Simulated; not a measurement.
# ClFH2NOV: single points with varied inputs

Aim: run ClFH2NOV under a spread of inputs, and see what each costs and gives.

The runs use an electronic-structure code, Gaussian basis; the settings change from run to run.

## Step 1: The geometry

The structure was relaxed beforehand with PBE0-D4 in a triple-zeta def2 set.

SMILES `[NH2][V](=[O])([F])[Cl]`, 7 atoms, charge 0, spin multiplicity 1.

Atoms are counted from 1 here; the program's logs count them from 0.

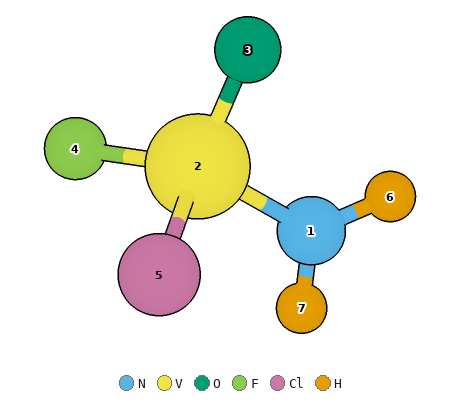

The structure; nitrogen blue, vanadium yellow, oxygen teal, fluorine green, chlorine pink, hydrogen amber; atoms are numbered from 1 in the order of the file.

## Step 2: B3LYP5/aug-pcseg-2

Set apart from the defaults: charge +1, multiplicity 2, relativity set to none, high accuracy.

in.yaml reads:

```yaml
crystal:
  periodic: [false, false, false]
  atoms:
    - {symbol: N, position_ang: [-0.406128, 0.383886, 0.948386]}
    - {symbol: V, position_ang: [0.269016, -0.359918, -0.541199]}
    - {symbol: O, position_ang: [1.516230, -1.128999, -0.052461]}
    - {symbol: F, position_ang: [-0.894756, -1.416118, -1.269571]}
    - {symbol: Cl, position_ang: [0.829937, 1.194635, -1.931445]}
    - {symbol: H, position_ang: [0.000809, 0.321828, 1.869560]}
    - {symbol: H, position_ang: [-1.253907, 0.936684, 0.930928]}
basis:
  gaussian: {orbitals: aug-pcseg-2}
total_charge: 1
magnetization: {spin_polarized: true, initial_magnetization: 1}
hamiltonian: {xc: {name: B3LYP5}, pseudopotentials: {relativity: none}}
accuracy: high
```

The run is started by

```
dft run in.yaml --threads 4 --pin off --events-out ev --progress --plain --max-ram 10444MiB
```

The log of the run:

```text
Functional definition: B3LYP5
  name "B3LYP5"
  cite "Stephens, Devlin, Chabalowski & Frisch, J. Phys. Chem. 98, 11623 (1994) doi:10.1021/j100096a001"
  cite "Becke, Phys. Rev. A 38, 3098 (1988) doi:10.1103/PhysRevA.38.3098"
  cite "Lee, Yang & Parr, Phys. Rev. B 37, 785 (1988) doi:10.1103/PhysRevB.37.785"
  cite "Vosko, Wilk & Nusair, Can. J. Phys. 58, 1200 (1980) doi:10.1139/p80-159"
  parameter a0 = 0.2
  parameter ax = 0.72
  parameter ac = 0.81
  exchange = (1 - a0 - ax)*slater_x + ax*b88_x + a0*exact_x
  correlation = (1 - ac)*vwn5_c + ac*lyp_c
5020 factors; integrals over basis functions are off by at most 4.2e-9 eV
mean field evaluation 1: about -44455.1059 eV, gradient 9.3e1 eV
mean field evaluation 2: about -44095.3879 eV, gradient 3.0e2 eV
mean field evaluation 4: about -44440.3581 eV, gradient 1.3e2 eV
mean field evaluation 8: about -44482.1717 eV, gradient 5.0e1 eV
mean field evaluation 16: about -44489.2563 eV, gradient 6.4e-4 eV
mean field -44489.25629936 eV, -1634.9500131004 hartree, gradient 4.7e-8 eV, S^2 0.786878; 2 other end points of the search recorded, 0 dependent functions left out
reference -44489.25634938 eV, -1634.9500149388 hartree; 33, 32 occupied and 282, 283 virtual orbitals, 5020 factors
Total energy: -44489.25634938 eV, -1634.9500149388 hartree
```

It took 2.2 min on 4 threads of AMD EPYC, shared host; peak memory 3.8 GiB.

⟨S²⟩ 0.787.

## Step 3: B2PLYP/STO-3G

Options: charge +1, multiplicity 2, a point charge of 1.00 e beside it.

Edit in.yaml of step 2 so:

```diff
@@ -11,6 +11,6 @@
 basis:
-  gaussian: {orbitals: aug-pcseg-2}
+  gaussian: {orbitals: STO-3G, point_charges: [{charge: 1.00, position_ang: [4.021, -0.170, 0.828]}]}
 total_charge: 1
 magnetization: {spin_polarized: true, initial_magnetization: 1}
-hamiltonian: {xc: {name: B3LYP5}, pseudopotentials: {relativity: none}}
-accuracy: high
+hamiltonian: {xc: {name: B2PLYP}}
+output: {forces: true}
```

Same command.

The log of the run:

```text
Functional definition: B2PLYP
  name "B2PLYP"
  cite "Grimme, J. Chem. Phys. 124, 034108 (2006) doi:10.1063/1.2148954"
  cite "Becke, Phys. Rev. A 38, 3098 (1988) doi:10.1103/PhysRevA.38.3098"
  cite "Lee, Yang & Parr, Phys. Rev. B 37, 785 (1988) doi:10.1103/PhysRevB.37.785"
  parameter a = 0.53
  parameter c = 0.27
  exchange = (1 - a)*b88_x + a*exact_x
  correlation = (1 - c)*lyp_c + c*(mp2_os + mp2_ss)
591 factors; integrals over basis functions are off by at most 3.3e-4 eV
mean field evaluation 1: about -43958.8147 eV, gradient 5.6e1 eV
mean field evaluation 2: about -43958.8452 eV, gradient 5.6e1 eV
mean field evaluation 4: about -43976.3996 eV, gradient 3.2e1 eV
mean field evaluation 8: about -43980.8424 eV, gradient 1.3e0 eV
mean field evaluation 16: about -43980.8524 eV, gradient 4.1e-3 eV
mean field evaluation 32: about -43930.9682 eV, gradient 3.6e1 eV
mean field -43980.85240330 eV, -1616.2665145289 hartree, gradient 4.3e-6 eV, S^2 0.772999; 0 other end points of the search recorded, 0 dependent functions left out
13 core orbitals not correlated: weight in the atoms' cores, before any rotation towards them, 1.000 or more for the frozen orbitals, at most 0.000 for the correlated occupied ones
reference -43980.85252158 eV, -1616.2665188755 hartree; 20, 19 occupied and 11, 12 virtual orbitals, 591 factors
second order -17.26984777 eV of doubles, -0.00000000 eV of singles
the calculation of the forces begins
Total energy: -43985.51538048 eV, -1616.4378757794 hartree
Atom 0 at    -0.406128     0.383886     0.948386 Å, force    -0.049619     0.143665    -0.160254 eV/Å
Atom 1 at     0.269016    -0.359918    -0.541199 Å, force    -1.556763    -3.823494    -6.242467 eV/Å
Atom 2 at     1.516230    -1.128999    -0.052461 Å, force    -0.357818     0.200876    -0.258401 eV/Å
Atom 3 at    -0.894756    -1.416118    -1.269571 Å, force     3.399784     2.739211     2.278335 eV/Å
Atom 4 at     0.829937     1.194635    -1.931445 Å, force    -0.255798    -0.822274     1.103085 eV/Å
Atom 5 at     0.000809     0.321828     1.869560 Å, force     0.674302     0.100679     2.834737 eV/Å
Atom 6 at    -1.253907     0.936684     0.930928 Å, force    -2.427206     1.571440     0.416074 eV/Å
Dipole moment:    -0.852707     0.162084     1.111515 e Å
```

Run time: 8 s. Hardware: 4 threads of AMD EPYC, shared host.

Largest force 7.484 eV/Å, ⟨S²⟩ 0.773.

## Step 4: CAM-B3LYP/cc-pVDZ

Set apart from the defaults: coordinates scaled by 1.05.

in.yaml reads:

```yaml
crystal:
  periodic: [false, false, false]
  atoms:
    - {symbol: N, position_ang: [-0.426435, 0.403080, 0.995805]}
    - {symbol: V, position_ang: [0.282467, -0.377914, -0.568259]}
    - {symbol: O, position_ang: [1.592041, -1.185449, -0.055084]}
    - {symbol: F, position_ang: [-0.939494, -1.486924, -1.333049]}
    - {symbol: Cl, position_ang: [0.871434, 1.254366, -2.028017]}
    - {symbol: H, position_ang: [0.000849, 0.337920, 1.963038]}
    - {symbol: H, position_ang: [-1.316602, 0.983518, 0.977475]}
basis:
  gaussian: {orbitals: cc-pVDZ}
hamiltonian: {xc: {name: CAM-B3LYP}}
output: {forces: true}
```

The command is unchanged.

The log of the run:

```text
Functional definition: CAM-B3LYP
  name "CAM-B3LYP"
  cite "Yanai, Tew & Handy, Chem. Phys. Lett. 393, 51 (2004) doi:10.1016/j.cplett.2004.06.011"
  cite "Iikura, Tsuneda, Yanai & Hirao, J. Chem. Phys. 115, 3540 (2001) doi:10.1063/1.1383587"
  cite "Becke, Phys. Rev. A 38, 3098 (1988) doi:10.1103/PhysRevA.38.3098"
  cite "Lee, Yang & Parr, Phys. Rev. B 37, 785 (1988) doi:10.1103/PhysRevB.37.785"
  cite "Vosko, Wilk & Nusair, Can. J. Phys. 58, 1200 (1980) doi:10.1139/p80-159"
  parameter alpha = 0.19
  parameter beta = 0.46
  parameter omega = 0.33/bohr
  parameter ac = 0.81
  # Exact exchange under (alpha + beta erf(omega r))/r, Becke's under what is left of 1/r.
  exchange = (1 - alpha - beta)*b88_x + beta*b88_x_sr(omega) + alpha*exact_x + beta*exact_x_lr(omega)
  correlation = (1 - ac)*vwn5_c + ac*lyp_c
1139 factors; integrals over basis functions are off by at most 1.5e-3 eV
297 factors; integrals over basis functions are off by at most 1.5e-4 eV
mean field evaluation 1: about -44483.0118 eV, gradient 9.7e1 eV
mean field evaluation 2: about -44024.7723 eV, gradient 4.9e2 eV
mean field evaluation 4: about -44497.2576 eV, gradient 5.3e1 eV
mean field evaluation 8: about -44501.3560 eV, gradient 8.9e-1 eV
mean field evaluation 16: about -44501.4003 eV, gradient 4.7e-3 eV
mean field -44501.40034408 eV, -1635.3962985126 hartree, gradient 3.0e-5 eV, S^2 0.000000; 0 other end points of the search recorded, 0 dependent functions left out
the calculation of the forces begins
reference -44501.40049990 eV, -1635.3963042386 hartree; 33, 33 occupied and 80, 80 virtual orbitals, 1139 factors
Total energy: -44501.40049990 eV, -1635.3963042386 hartree
Atom 0 at    -0.426435     0.403080     0.995805 Å, force     0.287498    -0.295827    -0.723334 eV/Å
Atom 1 at     0.282467    -0.377914    -0.568259 Å, force     1.691616    -1.691828     1.710647 eV/Å
Atom 2 at     1.592041    -1.185449    -0.055084 Å, force    -3.813765     2.404921    -1.464103 eV/Å
Atom 3 at    -0.939494    -1.486924    -1.333049 Å, force     1.518335     1.444321     0.955137 eV/Å
Atom 4 at     0.871434     1.254366    -2.028017 Å, force    -0.396535    -1.075609     0.976527 eV/Å
Atom 5 at     0.000849     0.337920     1.963038 Å, force    -0.643622     0.107505    -1.481759 eV/Å
Atom 6 at    -1.316602     0.983518     0.977475 Å, force     1.356473    -0.893482     0.026885 eV/Å
Dipole moment:    -0.328985     0.338808     0.703874 e Å
```

Wall time 7 s (4 threads of AMD EPYC, shared host); peak memory 0.32 GiB.

Largest force 4.740 eV/Å, dipole 4.07 D.

## Step 5: wB97X-V/def2-TZVPD

Options: charge +1, multiplicity 2, atoms shaken by 0.15 Å.

in.yaml reads:

```yaml
crystal:
  periodic: [false, false, false]
  atoms:
    - {symbol: N, position_ang: [-0.240335, 0.388358, 0.983416]}
    - {symbol: V, position_ang: [0.074188, -0.335602, -0.638116]}
    - {symbol: O, position_ang: [1.307115, -1.204250, 0.276434]}
    - {symbol: F, position_ang: [-1.075224, -1.282862, -1.446424]}
    - {symbol: Cl, position_ang: [0.530086, 1.395376, -1.899834]}
    - {symbol: H, position_ang: [0.209408, 0.302182, 1.928150]}
    - {symbol: H, position_ang: [-1.071358, 0.752835, 0.926442]}
basis:
  gaussian: {orbitals: def2-TZVPD}
total_charge: 1
magnetization: {spin_polarized: true, initial_magnetization: 1}
hamiltonian: {xc: {name: wB97X-V}}
```

Same command.

The log of the run:

```text
Functional definition: wB97X-V
  name "wB97X-V"
  cite "Mardirossian & Head-Gordon, Phys. Chem. Chem. Phys. 16, 9904 (2014) doi:10.1039/C3CP54374A"
  cite "Becke, J. Chem. Phys. 107, 8554 (1997) doi:10.1063/1.475007"
  cite "Vydrov & Van Voorhis, J. Chem. Phys. 133, 244103 (2010) doi:10.1063/1.3521275"
  parameter omega = 0.3/bohr
  parameter cx = 0.167
  parameter cx1 = 0.603
  parameter cx2 = 1.194
  parameter css0 = 0.556
  parameter css1 = -0.257
  parameter cos0 = 1.219
  parameter cos1 = -1.850
  parameter b = 6.0
  parameter c = 0.01
  exchange = spin_sum(e_x_unif_sr(omega)*poly(b97_u_x, 1 - cx, cx1, cx2)) + cx*exact_x_sr(omega) + exact_x_lr(omega)
  correlation = spin_sum(e_c_pw_same_spin*poly(b97_u_same, css0, css1))
      + integral(e_c_pw_opposite_spin*poly(b97_u_opposite, cos0, cos1)) + vv10(b, c)
1443 factors; their error is unknown
346 factors; integrals over basis functions are off by at most 3.8e-5 eV
mean field evaluation 1: about -44453.0484 eV, gradient 9.1e1 eV
mean field evaluation 2: about -43960.5687 eV, gradient 4.0e2 eV
mean field evaluation 4: about -44480.3945 eV, gradient 3.0e1 eV
mean field evaluation 8: about -44483.5573 eV, gradient 1.4e0 eV
mean field evaluation 16: about -44483.8703 eV, gradient 4.3e-1 eV
mean field evaluation 32: about -44483.9983 eV, gradient 1.9e-2 eV
mean field evaluation 64: about -44483.9983 eV, gradient 3.8e-5 eV
mean field evaluation 96: about -44483.8606 eV, gradient 1.9e0 eV
mean field -44483.99833121 eV, -1634.7567863348 hartree, gradient 1.5e-5 eV, S^2 1.122925; 8 other end points of the search recorded, 0 dependent functions left out
reference -44483.99832772 eV, -1634.7567862069 hartree; 33, 32 occupied and 196, 197 virtual orbitals, 1443 factors
Total energy: -44483.99832772 eV, -1634.7567862069 hartree
```

It took 4.1 min on 4 threads of AMD EPYC, shared host; peak memory 1.7 GiB.

⟨S²⟩ 1.123. The spin excess of 0.37 shows a contaminated determinant.

[end of part 1 of 2]
